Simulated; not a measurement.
**SiC: relaxation**

Aim: relax SiC.

The COD entry's cell or inner coordinates are ideal or old and differ from later refinements, so a difference from it is no clean test against experiment.

Program: an electronic-structure code. Level of theory: DFT PBE, scalar-relativistic, plane waves, PAW. These are calculated values, not measurements.

**Measured values to compare with.**

“On-Demand CMOS-Compatible Fabrication of Ultrathin Self-Aligned SiC Nanowire Arrays”, 2018, pmc:6267454 quotes, for a powder of SiC: lattice constant a 4.3589 Å.

The results are compared with them further down.

### Step 1. The structure to begin with

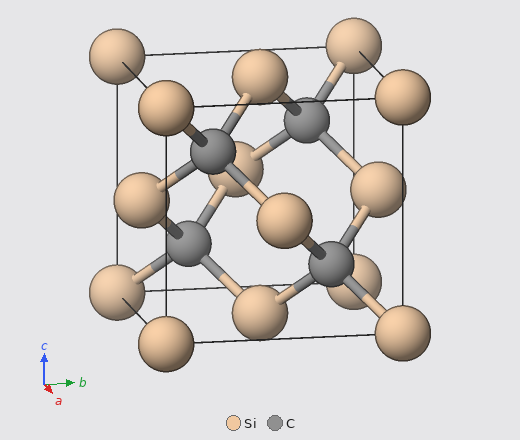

The starting structure, seen slightly off an axis (silicon light orange, carbon grey). Atoms on the faces are drawn again on the opposite ones. The cell drawn here is the conventional one.

Coordinates:

```
CELL_PARAMETERS angstrom
0.00000 2.17400 2.17400
2.17400 0.00000 2.17400
2.17400 2.17400 0.00000
ATOMIC_POSITIONS crystal
Si 0.00000 0.00000 0.00000
C 0.75000 0.75000 0.75000
```

The structure comes from the Crystallography Open Database.

### Step 2. Probe: one point at the start

The input, input.yaml:

```yaml
crystal:
  lattice:
    - [0.0, 2.174, 2.174]
    - [2.174, 0.0, 2.174]
    - [2.174, 2.174, 0.0]
  atoms:
    - { symbol: Si, position: [0.0, 0.0, 0.0] }
    - { symbol: C, position: [0.75, 0.75, 0.75] }
basis:
  ecutwfc: 420
kpoints:
  mp_grid: { grid: [8, 8, 8] }
hamiltonian:
  xc: pbe
scf:
  occupations: { method: gaussian, width: 0.1 }
output:
  forces: true
  stress: true
  eigenvalues: true
```

Launch:

```sh
$ dft run input.yaml --threads 4 --pin off --max-ram 12288MiB --backend cpu --events-out ev --progress --plain --runs-dir out
```

The program printed:

```text
[... 32 lines left out ...]
SCF 1 converged in 6 iterations: F = -887.152262 eV  dr2 = 2.36e-11
SCF converged after 6 iterations
Free energy (F): -887.152262 eV
Harris-Foulkes:  -887.152262 eV  (|F-HF|=4.25e-11)
Internal energy: -887.152262 eV  (E = F + TS)
E sigma→0 (E₀):  -887.152262 eV
Fermi energy:    10.243769 eV
--- Per-component energies (eV) ---
  E_band       = 29.253746
  E_kinetic    = 136.108381
  E_local      = -103.998936  (includes V_loc(G=0)·N_el)
  E_nonlocal   = 51.934224
  E_hartree    = 31.995812
  E_xc         = -105.627846
  E_vxc        = -109.532070  (∫ρ·V_xc dr)
  E_paw        = -612.125154  (= ΣΔE_a)
  E_vpaw       = -9.249464  (= ΣTr[D̂ρ^β])
  E_aug_tail   = 0.000014  (compensation charges beyond the density's cutoff)
  E_ewald      = -285.438757
  E_smearing   = -0.000000  (= −TS)
  E_closure    = 0.000000  (closes the sum)
  Σ components = -887.152262   (vs F -887.152262, Δ=0.00e0)
--- Forces (eV/Å), atoms counted from 1 ---
  atom   1  Si    -0.00000000     0.00000000    -0.00000000
  atom   2  C      0.00000000    -0.00000000    -0.00000000
  max |Σ_I F_I| component: 3.70e-17 eV/Å
--- Stress (GPa, compression-positive) ---
        4.845435      -0.000000      -0.000000
        0.000000       4.845435       0.000000
       -0.000000       0.000000       4.845435
  P = ⅓ Tr σ = 4.8454 GPa (48.454 kbar)
--- Band table (eV; the first three rows and the last of 29) ---
  k-point 0: bands = ["-5.8910", "9.5675", "9.5675", "9.5675", "15.8615", "16.9244", "16.9244", "16.9244"]
  k-point 1: bands = ["-5.5846", "8.0819", "9.3666", "9.3666", "16.0952", "17.2764", "17.2764", "17.4558"]
  k-point 2: bands = ["-4.6885", "5.2632", "8.9608", "8.9608", "15.6114", "17.5192", "17.5192", "18.9704"]
  k-point 28: bands = ["-0.6050", "2.5346", "4.5490", "4.8560", "14.7849", "19.0607", "19.0978", "19.3694"]
```

Wall time 0.36 s (4 threads of Arm Neoverse V1, shared host); peak memory 0.26 GiB.

The probe gives pressure 4.8 GPa, largest force 0.00 eV/Å, gap on this mesh 1.35 eV. By this gap the next run takes a mesh of 12×12×12 and a smearing of 0.02 eV.

### Step 3. Relaxing cell and atoms

input.yaml: that of step 2 with these lines changed.

```diff
@@ -11,3 +11,3 @@
 kpoints:
-  mp_grid: { grid: [8, 8, 8] }
+  mp_grid: { grid: [12, 12, 12] }
 hamiltonian:
@@ -15,3 +15,3 @@
 scf:
-  occupations: { method: gaussian, width: 0.1 }
+  occupations: { method: gaussian, width: 0.02 }
 output:
@@ -20 +20,6 @@
   eigenvalues: true
+relax:
+  adjacent_minimum: "off"
+  f_tol: 0.005
+  max_steps: 80
+  cell: { stress_tol: 0.05 }
```

Launch:

```sh
$ dft run input.yaml --threads 4 --pin off --max-ram 12288MiB --backend cpu --events-out ev --progress --plain --runs-dir out
```

The program printed:

```text
Warning: RAYON_NUM_THREADS=4 ignored (pool sized by the plan → 4); use --threads N
Engine: dft, aarch64-unknown-linux-gnu
Pseudopotentials: kind: paw
Pseudopotential: Si, paw, valence charge 4, recommended cutoff 420 eV (normal), Si.paw
Pseudopotential: C, paw, valence charge 4, recommended cutoff 420 eV (normal), C.paw
Functional definition: PBE
  parameter kappa = 0.804
  parameter beta = 0.06672455060314922
  exchange = pbe_x(kappa = kappa, mu = beta*pi^2/3)
  correlation = pbe_c(beta = beta)
Crystal: 2 atoms, lattice volume = 20.550 Å³
Basis set: ecut = 420 eV, 411 PW (Γ), exchange–correlation on 48×48×48 points (8 copies of the dense FFT grid, shifted against one another)
Bands: 8, of which v1, the nominal top of the filled ones, is band 4 counted from 1 (3 counted from 0)
Symmetry: 24 space group operations
Space group: F-43m (ITA 216), of the structure as read, at distance tolerance 2.7e-5 Å
k-points: 72 of 1728 (time reversal used)
Non-local potential: Si, projectors of the file, l = 0: 2, l = 1: 2, l = 2: 2
Non-local potential: C, projectors of the file, l = 0: 2, l = 1: 2, l = 2: 1
PAW form: soft (Blöchl's): semilocal exchange-correlation on the pseudo side does not see the compensation charge
PAW one-centre angular grid: Si, 110 points (default); XC on 64 Gauss nodes
PAW one-centre angular grid: C, 110 points (default); XC on 64 Gauss nodes
Initial density: superposition of atomic densities (neutral atoms: chi_scale 0, normalization atom), corrected by the library's trained network
Initial wavefunctions: pseudopotential atomic-orbital guess
Functional: x = pbe(κ = 0.804, μ = 0.2195149727645171), c = pbe(β = 0.06672455060314922)
SCF iter   1: F=—  HF=-887.153473 eV  |F-HF|=—  |Δ(HF+E_count)|=         —  Δρ=2.20e-3  dr2=1.00e-3  ethr=1.77e-3  ⟨swp⟩=6.1  Hψ=4873  notcnv=0
preconditioner: auto → none  [insulator: Δε(μ)=1.331 eV  Ē_g=14.103 eV  σ=0.020 eV  W_gap=1.00  n_scr=0 (ndim 8)  ℏωp=23.2 eV  f_vac=0.000  D(μ)=0.00/eV (n_scr^D=0)  ε∞_Penn≈3.7]
SCF iter   2: F=—  HF=-887.153467 eV  |F-HF|=—  |Δ(HF+E_count)|=   5.81e-6  Δρ=8.17e-4  dr2=8.19e-5  ethr=1.25e-5  ⟨swp⟩=2.5  Hψ=1631  notcnv=0
SCF iter   3: F=—  HF=-887.153483 eV  |F-HF|=—  |Δ(HF+E_count)|=   1.61e-5  Δρ=3.58e-4  dr2=6.41e-6  ethr=1.02e-6  ⟨swp⟩=2.7  Hψ=857  notcnv=0
SCF iter   4: F=—  HF=-887.153509 eV  |F-HF|=—  |Δ(HF+E_count)|=   2.58e-5  Δρ=3.92e-5  dr2=2.59e-7  ethr=8.01e-8  ⟨swp⟩=2.1  Hψ=842  notcnv=0
iter 5 did not close the SCF: its close was put off for the readings that it lacked (scf_convergence_deferred on its scf_iter line)
SCF iter   5: F=-887.153509 eV  HF=-887.153509 eV  |F-HF|=1.06e-9  |Δ(HF+E_count)|=   1.55e-7  Δρ=2.95e-6  dr2=1.12e-9  ethr=3.23e-9  ⟨swp⟩=2.1  Hψ=860  notcnv=0
SCF iter   6: F=-887.153509 eV  HF=-887.153509 eV  |F-HF|=4.29e-11  |Δ(HF+E_count)|=   1.17e-9  Δρ=4.26e-7  dr2=2.22e-11  ethr=1.39e-11  ⟨swp⟩=1.5  Hψ=1751  notcnv=0
SCF 1 converged in 6 iterations: F = -887.153509 eV  dr2 = 2.22e-11
relax step   1: F+E_penalty+E_count = -887.15350929 eV  Δ(F+E_penalty+E_count) = +0.000e0 eV  max|allowed force component| = 4.256e-16 eV/Å  Δτ_max = 0.0000 Å  P = +4.842 GPa  Ω = 20.550 Å³  (6 SCF iters, dr2 threshold 1.00e-7 eV, accepted)
Crystal: 2 atoms, lattice volume = 20.784 Å³
Initial density: handed on by an earlier stage of this run
Initial wavefunctions: those handed on with the density
iter 1 solved again at ethr=2.65e-5 eV; its pass at ethr=3.10e-3 eV (dr2=2.12e-3 eV) is discarded
SCF iter   1: F=—  HF=-887.158885 eV  |F-HF|=—  |Δ(HF+E_count)|=         —  Δρ=2.85e-3  dr2=2.09e-3  ethr=2.65e-5  ⟨swp⟩=1.0  Hψ=4829  notcnv=0
preconditioner: auto → none  [insulator: Δε(μ)=1.329 eV  Ē_g=13.995 eV  σ=0.020 eV  W_gap=1.00  n_scr=0 (ndim 8)  ℏωp=23.0 eV  f_vac=0.000  D(μ)=0.00/eV (n_scr^D=0)  ε∞_Penn≈3.7]
SCF iter   2: F=—  HF=-887.158269 eV  |F-HF|=—  |Δ(HF+E_count)|=   6.15e-4  Δρ=7.22e-4  dr2=9.16e-5  ethr=2.61e-5  ⟨swp⟩=2.3  Hψ=1109  notcnv=0
SCF iter   3: F=—  HF=-887.158244 eV  |F-HF|=—  |Δ(HF+E_count)|=   2.48e-5  Δρ=2.15e-4  dr2=8.63e-6  ethr=1.14e-6  ⟨swp⟩=2.5  Hψ=834  notcnv=0
SCF iter   4: F=-887.158244 eV  HF=-887.158244 eV  |F-HF|=7.25e-8  |Δ(HF+E_count)|=   5.26e-7  Δρ=2.77e-5  dr2=1.02e-7  ethr=2.50e-9  ⟨swp⟩=3.1  Hψ=2349  notcnv=0
SCF 2 converged in 4 iterations: F = -887.158244 eV  dr2 = 1.02e-7
relax step   2: F+E_penalty+E_count = -887.15824404 eV  Δ(F+E_penalty+E_count) = -4.735e-3 eV  max|allowed force component| = 1.064e-16 eV/Å  Δτ_max = 0.0000 Å  P = +2.243 GPa  Ω = 20.784 Å³  energy of the carried Pulay correction = -4.198e-4 eV  (4 SCF iters, dr2 threshold 2.00e-7 eV, accepted)
Crystal: 2 atoms, lattice volume = 20.990 Å³
iter 1 solved again at ethr=2.01e-5 eV; its pass at ethr=3.10e-3 eV (dr2=1.61e-3 eV) is discarded
SCF iter   1: F=—  HF=-887.159831 eV  |F-HF|=—  |Δ(HF+E_count)|=         —  Δρ=2.46e-3  dr2=1.58e-3  ethr=2.01e-5  ⟨swp⟩=1.0  Hψ=4797  notcnv=0
preconditioner: auto → none  [insulator: Δε(μ)=1.343 eV  Ē_g=13.906 eV  σ=0.020 eV  W_gap=1.00  n_scr=0 (ndim 8)  ℏωp=22.9 eV  f_vac=0.000  D(μ)=0.00/eV (n_scr^D=0)  ε∞_Penn≈3.7]
SCF iter   2: F=—  HF=-887.159372 eV  |F-HF|=—  |Δ(HF+E_count)|=   4.60e-4  Δρ=6.44e-4  dr2=7.34e-5  ethr=1.98e-5  ⟨swp⟩=2.3  Hψ=1110  notcnv=0
SCF iter   3: F=—  HF=-887.159352 eV  |F-HF|=—  |Δ(HF+E_count)|=   1.91e-5  Δρ=1.94e-4  dr2=7.04e-6  ethr=9.18e-7  ⟨swp⟩=2.5  Hψ=836  notcnv=0
SCF iter   4: F=-887.159352 eV  HF=-887.159352 eV  |F-HF|=6.58e-8  |Δ(HF+E_count)|=   1.57e-7  Δρ=2.54e-5  dr2=8.68e-8  ethr=2.50e-9  ⟨swp⟩=3.0  Hψ=2321  notcnv=0
SCF 3 converged in 4 iterations: F = -887.159352 eV  dr2 = 8.68e-8
relax step   3: F+E_penalty+E_count = -887.15935230 eV  Δ(F+E_penalty+E_count) = -1.108e-3 eV  max|allowed force component| = 1.156e-16 eV/Å  Δτ_max = 0.0000 Å  P = +0.065 GPa  Ω = 20.990 Å³  energy of the carried Pulay correction = -7.860e-4 eV  (4 SCF iters, dr2 threshold 2.00e-7 eV, accepted)
Crystal: 2 atoms, lattice volume = 20.996 Å³
iter 1 solved again at ethr=2.21e-8 eV; its pass at ethr=3.10e-3 eV (dr2=1.77e-6 eV) is discarded
SCF iter   1: F=—  HF=-887.159341 eV  |F-HF|=—  |Δ(HF+E_count)|=         —  Δρ=7.93e-5  dr2=1.75e-6  ethr=2.21e-8  ⟨swp⟩=1.0  Hψ=4797  notcnv=0
preconditioner: auto → none  [insulator: Δε(μ)=1.372 eV  Ē_g=13.913 eV  σ=0.020 eV  W_gap=1.00  n_scr=0 (ndim 8)  ℏωp=22.9 eV  f_vac=0.000  D(μ)=0.00/eV (n_scr^D=0)  ε∞_Penn≈3.7]
SCF iter   2: F=—  HF=-887.159343 eV  |F-HF|=—  |Δ(HF+E_count)|=   1.28e-6  Δρ=2.91e-5  dr2=1.20e-7  ethr=2.18e-8  ⟨swp⟩=2.5  Hψ=840  notcnv=0
SCF iter   3: F=—  HF=-887.159343 eV  |F-HF|=—  |Δ(HF+E_count)|=   2.59e-9  Δρ=1.19e-5  dr2=2.27e-8  ethr=1.31e-10  ⟨swp⟩=4.3  Hψ=1754  notcnv=0
SCF iter   4: F=-887.159343 eV  HF=-887.159343 eV  |F-HF|=1.35e-9  |Δ(HF+E_count)|=   1.28e-8  Δρ=3.81e-6  dr2=2.37e-9  ethr=1.31e-10  ⟨swp⟩=4.0  Hψ=1726  notcnv=0
SCF 4 converged in 4 iterations: F = -887.159343 eV  dr2 = 2.37e-9
relax step   4: F+E_penalty+E_count = -887.15934264 eV  Δ(F+E_penalty+E_count) = +9.655e-6 eV  max|allowed force component| = 6.939e-17 eV/Å  Δτ_max = 0.0000 Å  P = +0.001 GPa  Ω = 20.996 Å³  energy of the carried Pulay correction = -7.970e-4 eV  (4 SCF iters, dr2 threshold 1.05e-8 eV, accepted)
Initial wavefunctions: pseudopotential atomic-orbital guess (no wavefunctions were taken with the density)
iter 1 solved again at ethr=7.51e-8 eV; its pass at ethr=3.10e-3 eV (dr2=6.01e-6 eV) is discarded
SCF iter   1: F=—  HF=-887.160240 eV  |F-HF|=—  |Δ(HF+E_count)|=         —  Δρ=1.01e-4  dr2=3.41e-7  ethr=7.51e-8  ⟨swp⟩=2.9  Hψ=6481  notcnv=0
preconditioner: auto → none  [insulator: Δε(μ)=1.373 eV  Ē_g=13.913 eV  σ=0.020 eV  W_gap=1.00  n_scr=0 (ndim 8)  ℏωp=22.9 eV  f_vac=0.000  D(μ)=0.00/eV (n_scr^D=0)  ε∞_Penn≈3.7]
SCF iter   2: F=—  HF=-887.160241 eV  |F-HF|=—  |Δ(HF+E_count)|=   1.46e-6  Δρ=4.96e-5  dr2=7.26e-8  ethr=4.26e-9  ⟨swp⟩=2.2  Hψ=853  notcnv=0
SCF iter   3: F=—  HF=-887.160242 eV  |F-HF|=—  |Δ(HF+E_count)|=   2.31e-7  Δρ=1.43e-5  dr2=1.12e-8  ethr=9.08e-10  ⟨swp⟩=2.1  Hψ=867  notcnv=0
SCF iter   4: F=—  HF=-887.160242 eV  |F-HF|=—  |Δ(HF+E_count)|=   1.58e-8  Δρ=1.09e-6  dr2=5.93e-11  ethr=1.40e-10  ⟨swp⟩=2.0  Hψ=831  notcnv=0
SCF iter   5: F=-887.160242 eV  HF=-887.160242 eV  |F-HF|=1.36e-12  |Δ(HF+E_count)|=  1.07e-10  Δρ=1.20e-7  dr2=1.17e-12  ethr=1.00e-12  ⟨swp⟩=5.1  Hψ=2022  notcnv=0
SCF 5 converged in 5 iterations: F = -887.160242 eV  dr2 = 1.17e-12
relax step   5: F+E_penalty+E_count = -887.16024166 eV  Δ(F+E_penalty+E_count) = -8.990e-4 eV  max|allowed force component| = 9.483e-17 eV/Å  Δτ_max = 0.0000 Å  P = +0.071 GPa  Ω = 20.996 Å³  stress off target by 7.11e-2 GPa  SCF on the basis re-selected at this cell (its energy is not comparable with the rows above)  (5 SCF iters)
basis re-selected at this cell: Δ(F+E_penalty+E_count) = -8.990e-4 eV, ΔP = +0.070 GPa vs the last step (what re-selecting the basis moved, of the pressure what is left beyond the Pulay correction that the steps carried, after the strain that the cell walked since its last selection, with what the two solves' SCF thresholds leave and, on support functions, any second-order correction that the steps lacked; it is no measure of the basis error at this ecutwfc). This SCF's stress stands 7.11e-2 GPa from its target on what of the cell is left free (relax.cell.stress_tol is 5.00e-2 GPa) and its largest allowed force component is 9.48e-17 eV/Å (relax.f_tol is 5.00e-3 eV/Å): not within both, so this SCF does not close the relaxation
Crystal: 2 atoms, lattice volume = 21.003 Å³
iter 1 solved again at ethr=2.21e-8 eV; its pass at ethr=3.10e-3 eV (dr2=1.77e-6 eV) is discarded
SCF iter   1: F=—  HF=-887.160230 eV  |F-HF|=—  |Δ(HF+E_count)|=         —  Δρ=8.17e-5  dr2=1.74e-6  ethr=2.21e-8  ⟨swp⟩=1.0  Hψ=4797  notcnv=0
preconditioner: auto → none  [insulator: Δε(μ)=1.372 eV  Ē_g=13.910 eV  σ=0.020 eV  W_gap=1.00  n_scr=0 (ndim 8)  ℏωp=22.9 eV  f_vac=0.000  D(μ)=0.00/eV (n_scr^D=0)  ε∞_Penn≈3.7]
SCF iter   2: F=—  HF=-887.160231 eV  |F-HF|=—  |Δ(HF+E_count)|=   1.19e-6  Δρ=2.17e-5  dr2=8.48e-8  ethr=2.18e-8  ⟨swp⟩=2.4  Hψ=831  notcnv=0
SCF iter   3: F=-887.160231 eV  HF=-887.160231 eV  |F-HF|=1.16e-9  |Δ(HF+E_count)|=   2.51e-8  Δρ=6.35e-6  dr2=7.65e-9  ethr=1.58e-10  ⟨swp⟩=4.1  Hψ=1737  notcnv=0
SCF 6 converged in 3 iterations: F = -887.160231 eV  dr2 = 7.65e-9
relax step   6: F+E_penalty+E_count = -887.16023087 eV  Δ(F+E_penalty+E_count) = +1.079e-5 eV  max|allowed force component| = 1.388e-16 eV/Å  Δτ_max = 0.0000 Å  P = +0.001 GPa  Ω = 21.003 Å³  energy of the carried Pulay correction = -1.233e-5 eV  (3 SCF iters, dr2 threshold 1.26e-8 eV, accepted)
iter 1 solved again at ethr=8.56e-8 eV; its pass at ethr=3.10e-3 eV (dr2=6.85e-6 eV) is discarded
SCF iter   1: F=—  HF=-887.160238 eV  |F-HF|=—  |Δ(HF+E_count)|=         —  Δρ=6.17e-6  dr2=7.17e-9  ethr=8.56e-8  ⟨swp⟩=3.0  Hψ=6474  notcnv=0
preconditioner: auto → none  [insulator: Δε(μ)=1.373 eV  Ē_g=13.910 eV  σ=0.020 eV  W_gap=1.00  n_scr=0 (ndim 8)  ℏωp=22.9 eV  f_vac=0.000  D(μ)=0.00/eV (n_scr^D=0)  ε∞_Penn≈3.7]
SCF iter   2: F=—  HF=-887.160241 eV  |F-HF|=—  |Δ(HF+E_count)|=   2.96e-6  Δρ=3.39e-6  dr2=1.77e-9  ethr=8.96e-11  ⟨swp⟩=2.0  Hψ=849  notcnv=0
SCF iter   3: F=—  HF=-887.160241 eV  |F-HF|=—  |Δ(HF+E_count)|=  2.72e-10  Δρ=1.64e-6  dr2=6.40e-10  ethr=2.21e-11  ⟨swp⟩=2.1  Hψ=807  notcnv=0
SCF iter   4: F=—  HF=-887.160241 eV  |F-HF|=—  |Δ(HF+E_count)|=  1.90e-10  Δρ=3.52e-7  dr2=2.13e-11  ethr=8.00e-12  ⟨swp⟩=2.3  Hψ=840  notcnv=0
SCF iter   5: F=-887.160241 eV  HF=-887.160241 eV  |F-HF|=9.09e-13  |Δ(HF+E_count)|=  1.36e-12  Δρ=9.96e-8  dr2=1.61e-12  ethr=1.00e-12  ⟨swp⟩=5.0  Hψ=2012  notcnv=0
SCF 7 converged in 5 iterations: F = -887.160241 eV  dr2 = 1.61e-12
relax step   7: F+E_penalty+E_count = -887.16024063 eV  Δ(F+E_penalty+E_count) = -9.755e-6 eV  max|allowed force component| = 1.318e-16 eV/Å  Δτ_max = 0.0000 Å  P = +0.001 GPa  Ω = 21.003 Å³  stress off target by 6.39e-4 GPa  SCF on the basis re-selected at this cell (its energy is not comparable with the rows above)  (5 SCF iters)
basis re-selected at this cell: Δ(F+E_penalty+E_count) = -9.755e-6 eV, ΔP = +0.000 GPa vs the last step (what re-selecting the basis moved, of the pressure what is left beyond the Pulay correction that the steps carried, after the strain that the cell walked since its last selection, with what the two solves' SCF thresholds leave and, on support functions, any second-order correction that the steps lacked; it is no measure of the basis error at this ecutwfc). This SCF's stress stands 6.39e-4 GPa from its target on what of the cell is left free (relax.cell.stress_tol is 5.00e-2 GPa) and its largest allowed force component is 1.32e-16 eV/Å (relax.f_tol is 5.00e-3 eV/Å): within both
SCF converged after 5 iterations
Free energy (F): -887.160241 eV
Harris-Foulkes:  -887.160241 eV  (|F-HF|=9.09e-13)
Internal energy: -887.160241 eV  (E = F + TS)
E sigma→0 (E₀):  -887.160241 eV
Fermi energy:    9.979223 eV
--- Per-component energies (eV) ---
  E_band       = 27.507866
  E_kinetic    = 134.917391
  E_local      = -105.315956  (includes V_loc(G=0)·N_el)
  E_nonlocal   = 51.664151
  E_hartree    = 32.203319
  E_xc         = -105.237090
  E_vxc        = -109.023320  (∫ρ·V_xc dr)
  E_paw        = -612.021124  (= ΣΔE_a)
  E_vpaw       = -9.141046  (= ΣTr[D̂ρ^β])
  E_aug_tail   = 0.000011  (compensation charges beyond the density's cutoff)
  E_ewald      = -283.370942
  E_smearing   = -0.000000  (= −TS)
  E_closure    = 0.000000  (closes the sum)
  Σ components = -887.160241   (vs F -887.160241, Δ=0.00e0)
--- Forces (eV/Å), atoms counted from 1 ---
  atom   1  Si    -0.00000000     0.00000000     0.00000000
  atom   2  C      0.00000000    -0.00000000    -0.00000000
  max |Σ_I F_I| component: 3.70e-17 eV/Å
--- Stress (GPa, compression-positive) ---
        0.000639      -0.000000       0.000000
        0.000000       0.000639       0.000000
        0.000000       0.000000       0.000639
  P = ⅓ Tr σ = 0.0006 GPa (0.006 kbar)
--- Band table (eV; the first three rows and the last of 72) ---
  k-point 0: bands = ["-5.9944", "9.2927", "9.2927", "9.2927", "15.3326", "16.4997", "16.4997", "16.4997"]
  k-point 1: bands = ["-5.8602", "8.5667", "9.1982", "9.1982", "15.5903", "16.6370", "16.6736", "16.6736"]
  k-point 2: bands = ["-5.4615", "6.9318", "8.9640", "8.9640", "15.4924", "17.0145", "17.0145", "17.4993"]
  k-point 71: bands = ["-0.8225", "2.2909", "4.3731", "4.6653", "14.4801", "18.5856", "18.6088", "18.9975"]
--- Relaxed structure (5 steps of the walk, 5 accepted, 2 SCFs on fresh bases) ---
  F+E_penalty+E_count = -887.16024063 eV   max|allowed force component| = 1.318e-16 eV/Å   (the final SCF, on the basis selected at the relaxed cell)
  cell:  # Å, volume = 21.0030 Å³
    - [3.2482996709709395e-34, 2.189864113656256, 2.189864113656256]
    - [2.189864113656256, 1.3884888789640483e-33, 2.189864113656256]
    - [2.189864113656256, 2.189864113656256, 2.910731273791606e-33]
  atoms:
    - { symbol: Si, position: [4.713224083370615e-34, -3.7119811797079394e-34, -4.93469716805176e-34] }
    - { symbol: C, position: [0.7500000000000001, 0.7500000000000001, 0.7500000000000001] }
```

Run time: 4 s. Hardware: 4 threads of Arm Neoverse V1, shared host; peak memory 0.3 GiB.

Step by step:

| step | E - E(step 1) (eV/cell) | largest force component (eV/Å) | pressure (GPa) | volume (Å³) |
| --- | --- | --- | --- | --- |
| 1 | 0.0000 | 0.0000 | 4.84 | 20.55 |
| 2 | -0.0047 | 0.0000 | 2.24 | 20.78 |
| 3 | -0.0058 | 0.0000 | 0.06 | 20.99 |
| 4 | -0.0058 | 0.0000 | 0.00 | 21.00 |
| 5 | -0.0067 | 0.0000 | 0.07 | 21.00 |
| 6 | -0.0067 | 0.0000 | 0.00 | 21.00 |
| 7 | -0.0067 | 0.0000 | 0.00 | 21.00 |

Step 1 is the start. Steps 5, 7 each repeat the geometry before them on a plane-wave basis chosen anew, so the energy can jump there without any move.

Lengths and angles in the start's conventional setting:

|  | before | after | change |
| --- | --- | --- | --- |
| a (Å) | 4.348 | 4.380 | +0.7 % |
| b (Å) | 4.348 | 4.380 | +0.7 % |
| c (Å) | 4.348 | 4.380 | +0.7 % |
| volume (Å³/atom) | 10.27 | 10.50 | +2.2 % |
| shortest distance (Å) | 1.883 | 1.896 | +0.7 % |
| space group (0.01 Å) | F-43m | F-43m | same |

The run keeps the 24 symmetry operations of the start, so it could not have lowered the symmetry.

[end of part 1 of 2]
